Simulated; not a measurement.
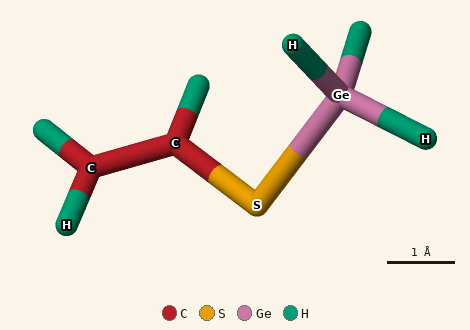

**Figure 1.** The input geometry (stick view, seen at a tilt). Sticks mark near contacts. Bond lengths as drawn: C–C 1.33 Å, C–H 1.08 to 1.09 Å, C–S 1.76 Å, Ge–H 1.53 to 1.54 Å and Ge–S 2.22 Å.

## Run report: C₂H₆GeS, molecular dynamics (part 1 of 2)

System: C₂H₆GeS, SMILES C=C[S][GeH3].
Method: RKS revPBE-d3bj/def2-SVP.

The geometry comes from this level: PBE0-D4/def2-TZVP.

### The input
```yaml
crystal:
  periodic: [false, false, false]
  atoms:
    - {symbol: C, position_ang: [-1.133200, 1.877628, 0.436415]}
    - {symbol: C, position_ang: [-0.170272, 1.028951, 0.101087]}
    - {symbol: S, position_ang: [-0.309131, -0.093334, -1.245326]}
    - {symbol: Ge, position_ang: [0.805680, -1.817596, -0.395307]}
    - {symbol: H, position_ang: [-2.094929, 1.879573, -0.063384]}
    - {symbol: H, position_ang: [-0.970709, 2.607069, 1.221216]}
    - {symbol: H, position_ang: [0.787002, 1.045023, 0.615242]}
    - {symbol: H, position_ang: [1.021167, -2.794040, -1.557254]}
    - {symbol: H, position_ang: [0.001610, -2.480981, 0.733896]}
    - {symbol: H, position_ang: [2.146082, -1.303494, 0.156316]}
basis:
  gaussian: {orbitals: def2-SVP}
hamiltonian: {xc: {name: revPBE}, dispersion: d3bj}
md: {timestep: 2 fs, n_steps: 30, ensemble: nvt_nose_hoover, temperature: 500, initial_velocities: maxwell_boltzmann, seed: 628}
```

Run on 4 threads of Intel Xeon, 15 GiB of memory available, shared host.

Run as:
```bash
dft run in.yaml --threads 4 --pin off --events-out ev --progress --plain --max-ram 10444MiB
```

### Log
```
Functional definition: revPBE
  name "revPBE"
  cite "Zhang & Yang, Phys. Rev. Lett. 80, 890 (1998) doi:10.1103/PhysRevLett.80.890"
  cite "Perdew, Burke & Ernzerhof, Phys. Rev. Lett. 77, 3865 (1996) doi:10.1103/PhysRevLett.77.3865"
  parameter kappa = 1.245
  parameter beta = 0.06672455060314922
  exchange = pbe_x(kappa = kappa, mu = beta*pi^2/3)
  correlation = pbe_c(beta = beta)
1220 factors; their error is unknown
mean field evaluation 1: about -69497.2486 eV, gradient 5.9e1 eV
mean field evaluation 2: about -69443.0990 eV, gradient 1.3e2 eV
mean field evaluation 4: about -69505.3787 eV, gradient 1.6e1 eV
mean field evaluation 8: about -69506.0298 eV, gradient 1.1e-1 eV
mean field evaluation 16: about -69505.9562 eV, gradient 1.3e-3 eV
mean field -69505.95616131 eV, -2554.2967760990 hartree, gradient 1.8e-5 eV, S^2 0.000000; 0 other end points of the search recorded, 0 dependent functions left out
the calculation of the forces begins
reference -69505.95620696 eV, -2554.2967777767 hartree; 33, 33 occupied and 75, 75 virtual orbitals, 1220 factors
md step     0: t =     0.00 fs  T =   500.0 K  F+E_penalty+E_count = -69506.51576544 eV  E_kin = 0.517040 eV  conserved = -69505.99872544 eV  (29 SCF iters)
these checks for a lower state are left out or cut short: starts, cluster_reference, orbital_swaps, neighbouring_geometries, increment
1220 factors; their error is unknown
mean field -69505.76473102 eV, -2554.2897411656 hartree, gradient 1.5e-5 eV, S^2 0.000000; 0 other end points of the search recorded, 0 dependent functions left out
the calculation of the forces begins
reference -69505.76477692 eV, -2554.2897428522 hartree; 33, 33 occupied and 75, 75 virtual orbitals, 1220 factors
md step     1: t =     2.00 fs  T =   386.5 K  F+E_penalty+E_count = -69506.32128306 eV  E_kin = 0.399623 eV  conserved = -69505.92166912 eV  (31 SCF iters, 5 dispersion substeps)
[... from here on the SCF iterations and repeated set-up lines of each step are left out, up to the last step ...]
md step     2: t =     4.00 fs  T =   365.0 K  F+E_penalty+E_count = -69506.35761226 eV  E_kin = 0.377411 eV  conserved = -69505.98028189 eV  (30 SCF iters, 5 dispersion substeps)
md step     3: t =     6.00 fs  T =   199.8 K  F+E_penalty+E_count = -69506.14313349 eV  E_kin = 0.206560 eV  conserved = -69505.93677236 eV  (30 SCF iters, 5 dispersion substeps)
md step     4: t =     8.00 fs  T =   206.9 K  F+E_penalty+E_count = -69506.15961490 eV  E_kin = 0.213925 eV  conserved = -69505.94607370 eV  (30 SCF iters, 5 dispersion substeps)
md step     5: t =    10.00 fs  T =   291.9 K  F+E_penalty+E_count = -69506.28581172 eV  E_kin = 0.301872 eV  conserved = -69505.98467251 eV  (30 SCF iters, 5 dispersion substeps)
md step     6: t =    12.00 fs  T =   212.8 K  F+E_penalty+E_count = -69506.12659833 eV  E_kin = 0.220082 eV  conserved = -69505.90768829 eV  (30 SCF iters, 5 dispersion substeps)
md step     7: t =    14.00 fs  T =   379.4 K  F+E_penalty+E_count = -69506.38202662 eV  E_kin = 0.392288 eV  conserved = -69505.99156631 eV  (29 SCF iters, 5 dispersion substeps)
md step     8: t =    16.00 fs  T =   353.0 K  F+E_penalty+E_count = -69506.31797323 eV  E_kin = 0.365033 eV  conserved = -69505.95565875 eV  (29 SCF iters, 5 dispersion substeps)
md step     9: t =    18.00 fs  T =   306.8 K  F+E_penalty+E_count = -69506.26034389 eV  E_kin = 0.317273 eV  conserved = -69505.94667485 eV  (30 SCF iters, 5 dispersion substeps)
md step    10: t =    20.00 fs  T =   339.6 K  F+E_penalty+E_count = -69506.32951434 eV  E_kin = 0.351206 eV  conserved = -69505.98288497 eV  (30 SCF iters, 5 dispersion substeps)
md step    11: t =    22.00 fs  T =   254.5 K  F+E_penalty+E_count = -69506.16746374 eV  E_kin = 0.263167 eV  conserved = -69505.90985100 eV  (30 SCF iters, 5 dispersion substeps)
md step    12: t =    24.00 fs  T =   379.5 K  F+E_penalty+E_count = -69506.38063690 eV  E_kin = 0.392388 eV  conserved = -69505.99497521 eV  (30 SCF iters, 5 dispersion substeps)
md step    13: t =    26.00 fs  T =   274.6 K  F+E_penalty+E_count = -69506.22824037 eV  E_kin = 0.283939 eV  conserved = -69505.95231496 eV  (30 SCF iters, 5 dispersion substeps)
md step    14: t =    28.00 fs  T =   210.7 K  F+E_penalty+E_count = -69506.15080545 eV  E_kin = 0.217878 eV  conserved = -69505.94198921 eV  (30 SCF iters, 5 dispersion substeps)
md step    15: t =    30.00 fs  T =   308.7 K  F+E_penalty+E_count = -69506.29224535 eV  E_kin = 0.319237 eV  conserved = -69505.98332156 eV  (30 SCF iters, 5 dispersion substeps)
md step    16: t =    32.00 fs  T =   279.4 K  F+E_penalty+E_count = -69506.20301144 eV  E_kin = 0.288937 eV  conserved = -69505.92590737 eV  (30 SCF iters, 5 dispersion substeps)
md step    17: t =    34.00 fs  T =   366.7 K  F+E_penalty+E_count = -69506.35749486 eV  E_kin = 0.379162 eV  conserved = -69505.99195898 eV  (29 SCF iters, 5 dispersion substeps)
md step    18: t =    36.00 fs  T =   283.7 K  F+E_penalty+E_count = -69506.22944970 eV  E_kin = 0.293355 eV  conserved = -69505.95161471 eV  (29 SCF iters, 5 dispersion substeps)
md step    19: t =    38.00 fs  T =   276.4 K  F+E_penalty+E_count = -69506.21767183 eV  E_kin = 0.285778 eV  conserved = -69505.94915392 eV  (29 SCF iters, 5 dispersion substeps)
md step    20: t =    40.00 fs  T =   383.8 K  F+E_penalty+E_count = -69506.36637715 eV  E_kin = 0.396857 eV  conserved = -69505.98896302 eV  (30 SCF iters, 5 dispersion substeps)
md step    21: t =    42.00 fs  T =   263.3 K  F+E_penalty+E_count = -69506.19100056 eV  E_kin = 0.272298 eV  conserved = -69505.94037000 eV  (30 SCF iters, 5 dispersion substeps)
md step    22: t =    44.00 fs  T =   244.3 K  F+E_penalty+E_count = -69506.21088520 eV  E_kin = 0.252604 eV  conserved = -69505.98180193 eV  (30 SCF iters, 5 dispersion substeps)
md step    23: t =    46.00 fs  T =   226.7 K  F+E_penalty+E_count = -69506.17243674 eV  E_kin = 0.234420 eV  conserved = -69505.96336951 eV  (30 SCF iters, 5 dispersion substeps)
md step    24: t =    48.00 fs  T =   233.1 K  F+E_penalty+E_count = -69506.17325789 eV  E_kin = 0.241047 eV  conserved = -69505.95946884 eV  (30 SCF iters, 5 dispersion substeps)
md step    25: t =    50.00 fs  T =   310.0 K  F+E_penalty+E_count = -69506.27023966 eV  E_kin = 0.320514 eV  conserved = -69505.97937122 eV  (30 SCF iters, 5 dispersion substeps)
md step    26: t =    52.00 fs  T =   284.4 K  F+E_penalty+E_count = -69506.21682310 eV  E_kin = 0.294099 eV  conserved = -69505.95509620 eV  (30 SCF iters, 5 dispersion substeps)
md step    27: t =    54.00 fs  T =   310.1 K  F+E_penalty+E_count = -69506.26618563 eV  E_kin = 0.320634 eV  conserved = -69505.98077646 eV  (30 SCF iters, 5 dispersion substeps)
md step    28: t =    56.00 fs  T =   286.1 K  F+E_penalty+E_count = -69506.22956058 eV  E_kin = 0.295898 eV  conserved = -69505.97186453 eV  (30 SCF iters, 5 dispersion substeps)
md step    29: t =    58.00 fs  T =   224.1 K  F+E_penalty+E_count = -69506.14889179 eV  E_kin = 0.231773 eV  conserved = -69505.95797862 eV  (30 SCF iters, 5 dispersion substeps)
these checks for a lower state are left out or cut short: starts, cluster_reference, orbital_swaps, neighbouring_geometries, increment
1220 factors; their error is unknown
mean field -69505.66943716 eV, -2554.2862391807 hartree, gradient 1.6e-5 eV, S^2 0.000000; 0 other end points of the search recorded, 0 dependent functions left out
the calculation of the forces begins
reference -69505.66948346 eV, -2554.2862408823 hartree; 33, 33 occupied and 75, 75 virtual orbitals, 1220 factors
1220 factors; their error is unknown
mean field evaluation 256: about -69505.5438 eV, gradient 8.1e0 eV
mean field -69505.66943716 eV, -2554.2862391807 hartree, gradient 1.8e-5 eV, S^2 0.000000; 1 other end points of the search recorded, 0 dependent functions left out
the calculation of the forces begins
reference -69505.66948346 eV, -2554.2862408823 hartree; 33, 33 occupied and 75, 75 virtual orbitals, 1220 factors
md step    30: t =    60.00 fs  T =   266.6 K  F+E_penalty+E_count = -69506.20749480 eV  E_kin = 0.275655 eV  conserved = -69505.97538386 eV  (30 SCF iters, 5 dispersion substeps)
```

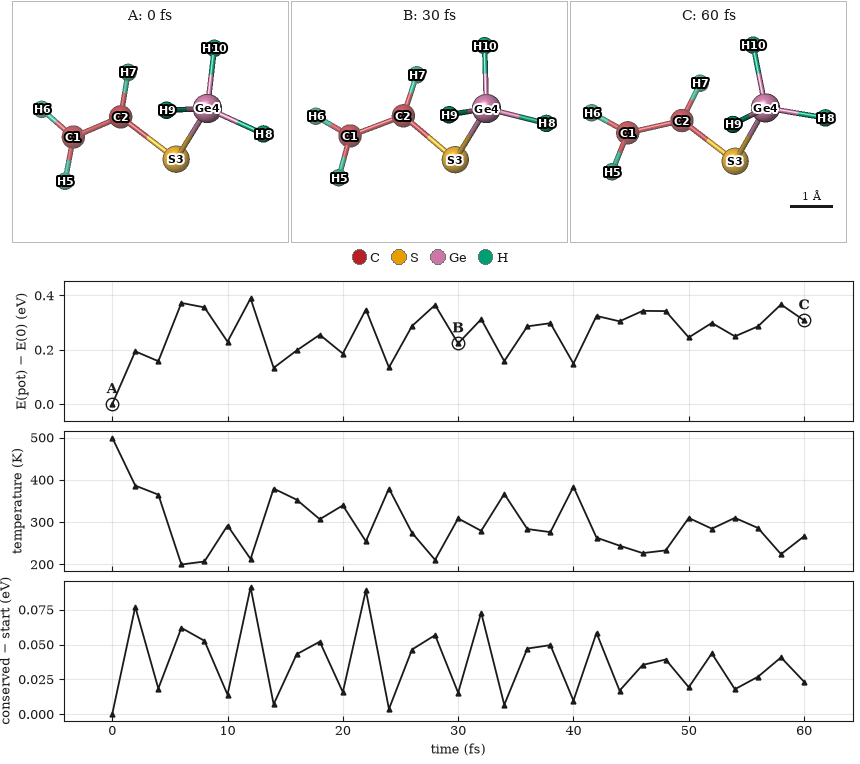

**Figure 2.** Frames of the molecular dynamics (ball-and-stick, seen at a tilt) above the curves, on which the letters mark them. The trajectory kept here has 31 frames over 60 fs. The temperature starts at 500 K, ranges from 200 to 500 K and averages 284 K over the second half. The potential energy ends 0.308 eV above its first value. The conserved quantity stays within 0.091 eV. After an unweighted best fit of the last frame on the first, the root-mean-square displacement is 0.45 Å, and H7 has moved furthest (0.84 Å).

```
Total energy: -69506.20754110 eV, -2554.3060141357 hartree
Atom 0 at    -1.143691     1.800734     0.625844 Å, force    -2.469891    -0.066205     0.238290 eV/Å
Atom 1 at    -0.144792     1.275943    -0.094633 Å, force     0.321807    -0.814828     0.136148 eV/Å
Atom 2 at    -0.302942    -0.049196    -1.303765 Å, force    -0.210072    -0.276267    -0.021555 eV/Å
Atom 3 at     0.804282    -1.864846    -0.372775 Å, force    -0.267978     1.813284     0.984158 eV/Å
Atom 4 at    -2.202146     1.383177     0.508871 Å, force     1.080916     0.217249    -0.098809 eV/Å
Atom 5 at    -1.183928     2.660629     1.343822 Å, force     0.866248    -0.355937    -0.462244 eV/Å
Atom 6 at     0.896549     1.543902     0.004077 Å, force     0.701031     0.669689     0.264213 eV/Å
Atom 7 at     1.439539    -2.606472    -1.473349 Å, force     0.588814    -0.715816    -1.160108 eV/Å
Atom 8 at    -0.201674    -2.704979     0.376151 Å, force    -0.506811    -0.465409     0.325485 eV/Å
Atom 9 at     1.867171    -1.349200     0.656585 Å, force    -0.104065    -0.005761    -0.205578 eV/Å
Dipole moment:     0.137445    -0.091217     0.247101 e Å
```

### Trajectory as extended XYZ (Å, eV, eV/Å), 31 frames, from step=0 to step=30
```
10
Properties=species:S:1:pos:R:3:forces:R:3 step=0 time_fs=0.0 energy=-69506.51577 temperature=500.0
C    -1.1332    1.8776    0.4364   -0.5622   0.5020   0.2106
C    -0.1703    1.0290    0.1011    0.4760  -0.4953  -0.1987
S    -0.3091   -0.0933   -1.2453   -0.2587  -0.0453  -0.6585
Ge    0.8057   -1.8176   -0.3953    0.1170  -0.1752   0.0790
H    -2.0949    1.8796   -0.0634   -0.5614   0.0103  -0.2765
H    -0.9707    2.6071    1.2212    0.0925   0.4304   0.4433
H     0.7870    1.0450    0.6152    0.5578  -0.0057   0.3031
H     1.0212   -2.7940   -1.5573    0.0363  -0.1708  -0.2051
H     0.0016   -2.4810    0.7339   -0.1348  -0.1290   0.2042
H     2.1461   -1.3035    0.1563    0.2374   0.0785   0.0984
10
Properties=species:S:1:pos:R:3:forces:R:3 step=1 time_fs=2.0 energy=-69506.32128 temperature=386.5
C    -1.1487    1.8756    0.4408   -0.1068  -2.3900  -2.4933
C    -0.1429    1.0349    0.0942   -1.1708   0.4594   0.0104
S    -0.3081   -0.0964   -1.2433   -0.1610   0.0572  -0.6066
Ge    0.8048   -1.8157   -0.3951   -0.3180  -1.2997  -0.3237
H    -2.1339    1.9180   -0.0320   -0.1541  -0.2801  -0.2694
H    -0.9891    2.5463    1.1800    0.6899   2.6855   2.9118
H     0.8059    1.0966    0.6201    0.5855  -0.0955   0.2353
H     1.0149   -2.8578   -1.5943   -0.0199   0.5482   0.5195
H    -0.0371   -2.5510    0.7188    0.2185   0.2233  -0.1751
H     2.1187   -1.2848    0.1665    0.4367   0.0915   0.1910
10
Properties=species:S:1:pos:R:3:forces:R:3 step=2 time_fs=4.0 energy=-69506.35761 temperature=365.0
C    -1.1645    1.8660    0.4371    0.9075  -0.0838   0.1680
C    -0.1192    1.0422    0.0873   -1.4507   1.0426   0.5714
S    -0.3073   -0.0994   -1.2419   -0.0638   0.1421  -0.5820
Ge    0.8038   -1.8145   -0.3952   -0.4362  -1.8806  -0.3713
H    -2.1789    1.9457   -0.0109    0.4338  -0.4779  -0.1067
H    -0.9811    2.5883    1.2502    0.0504   0.0859  -0.0120
H     0.8472    1.1445    0.6339   -0.2373  -0.2318  -0.2796
H     1.0078   -2.9006   -1.6114   -0.0011   0.9062   0.8096
H    -0.0674   -2.6126    0.6970    0.4503   0.4917  -0.3610
H     2.1081   -1.2625    0.1839    0.3469   0.0058   0.1636
10
Properties=species:S:1:pos:R:3:forces:R:3 step=3 time_fs=6.0 energy=-69506.14313 temperature=199.8
C    -1.1774    1.8560    0.4340    1.7142   1.2592   1.8021
C    -0.1003    1.0530    0.0822   -1.7053   1.3088   0.8334
S    -0.3066   -0.1022   -1.2413    0.0111   0.2616  -0.5204
Ge    0.8025   -1.8143   -0.3954   -0.2217  -1.8674  -0.1815
H    -2.2072    1.9551    0.0061    0.6845  -0.5789  -0.0485
H    -0.9711    2.6337    1.3200   -0.3847  -1.4050  -1.7588
H     0.8794    1.1836    0.6370   -0.7106  -0.3338  -0.5698
H     1.0007   -2.9086   -1.5975    0.0760   0.9127   0.7042
H    -0.0805   -2.6552    0.6613    0.4849   0.5958  -0.2987
H     2.1108   -1.2401    0.2077    0.0516  -0.1530   0.0380
10
Properties=species:S:1:pos:R:3:forces:R:3 step=4 time_fs=8.0 energy=-69506.15961 temperature=206.9
C    -1.1848    1.8501    0.4367    2.3164   1.1802   1.9014
C    -0.0867    1.0679    0.0799   -2.4046   1.1692   0.5205
S    -0.3058   -0.1047   -1.2413    0.0598   0.4250  -0.4015
Ge    0.8011   -1.8151   -0.3957    0.1246  -1.2996   0.1620
H    -2.2093    1.9423    0.0213    0.4073  -0.5918  -0.1820
H    -0.9759    2.6252    1.3224   -0.4115  -1.3502  -1.7352
H     0.8844    1.2099    0.6183   -0.3820  -0.3003  -0.3762
H     0.9966   -2.8817   -1.5566    0.2093   0.5583   0.2126
H    -0.0749   -2.6751    0.6142    0.3099   0.5046  -0.0097
H     2.1154   -1.2235    0.2329   -0.2292  -0.2955  -0.0919
10
Properties=species:S:1:pos:R:3:forces:R:3 step=5 time_fs=10.0 energy=-69506.28581 temperature=291.9
C    -1.1848    1.8480    0.4455    2.2407  -0.2415   0.3265
C    -0.0810    1.0866    0.0792   -3.1242   0.6330  -0.1571
S    -0.3050   -0.1066   -1.2418    0.0699   0.6108  -0.2588
Ge    0.7998   -1.8166   -0.3959    0.4200  -0.2780   0.6231
H    -2.1958    1.9069    0.0295   -0.0354  -0.5651  -0.3513
H    -0.9965    2.5650    1.2583   -0.0166   0.2480   0.0648
H     0.8748    1.2247    0.5852    0.4342  -0.1523   0.0959
H     1.0004   -2.8334   -1.5075    0.3942  -0.1329  -0.6262
H    -0.0576   -2.6756    0.5667   -0.0403   0.2263   0.4331
H     2.1113   -1.2182    0.2546   -0.3424  -0.3484  -0.1500
10
Properties=species:S:1:pos:R:3:forces:R:3 step=6 time_fs=12.0 energy=-69506.12660 temperature=212.8
C    -1.1776    1.8451    0.4554    0.9725  -2.4030  -2.4284
C    -0.0852    1.1074    0.0780   -2.4773  -0.1221  -0.5241
S    -0.3041   -0.1079   -1.2426    0.0222   0.7743  -0.1576
Ge    0.7987   -1.8182   -0.3958    0.5245   0.5816   0.9069
H    -2.1837    1.8498    0.0243   -0.0515  -0.4818  -0.2681
H    -1.0177    2.5142    1.1967    0.5501   2.8093   2.8878
H     0.8818    1.2337    0.5557    0.5479  -0.0630   0.1952
H     1.0193   -2.7902   -1.4824    0.5365  -0.7177  -1.3100
H    -0.0417   -2.6675    0.5357   -0.3881  -0.0953   0.8020
H     2.0940   -1.2262    0.2705   -0.2369  -0.2822  -0.1039
10
Properties=species:S:1:pos:R:3:forces:R:3 step=7 time_fs=14.0 energy=-69506.38203 temperature=379.4
C    -1.1672    1.8345    0.4574   -0.1134   0.5389   0.1970
C    -0.0974    1.1277    0.0751   -0.0437  -1.0826  -0.5454
S    -0.3032   -0.1082   -1.2436   -0.0673   0.8556  -0.1481
Ge    0.7978   -1.8195   -0.3952    0.3669   0.3600   0.5435
H    -2.1735    1.7741    0.0087    0.1526  -0.2506   0.0215
H    -1.0179    2.5710    1.2457   -0.0602   0.4709   0.2998
H     0.9098    1.2402    0.5337   -0.2875  -0.0553  -0.1440
H     1.0588   -2.7744   -1.5075    0.4436  -0.5246  -1.0364
H    -0.0407   -2.6631    0.5354   -0.4448  -0.1947   0.7760
H     2.0676   -1.2451    0.2825    0.0538  -0.1177   0.0361
10
Properties=species:S:1:pos:R:3:forces:R:3 step=8 time_fs=16.0 energy=-69506.31797 temperature=353.0
C    -1.1572    1.8256    0.4601   -1.5275   2.8832   2.1539
C    -0.1098    1.1447    0.0704    2.1891  -1.9982  -0.7282
S    -0.3023   -0.1075   -1.2447   -0.1597   0.8761  -0.1673
Ge    0.7972   -1.8207   -0.3943    0.0586  -0.6129  -0.1059
H    -2.1574    1.6888   -0.0060    0.2662   0.0693   0.3176
H    -1.0203    2.6460    1.3062   -0.4055  -1.4025  -1.6192
H     0.9268    1.2447    0.5061   -0.7519   0.0017  -0.2931
H     1.1153   -2.7787   -1.5722    0.1317   0.1374  -0.0940
H    -0.0567   -2.6660    0.5649   -0.1711  -0.0140   0.3423
H     2.0433   -1.2685    0.2959    0.3700   0.0600   0.1940
```

Run time: the run behind this (10 atoms in its input) took 20 s (wall time) on 4 threads of Intel Xeon 6975P-C. The machine was shared, so the time is rough. The program was a development build.
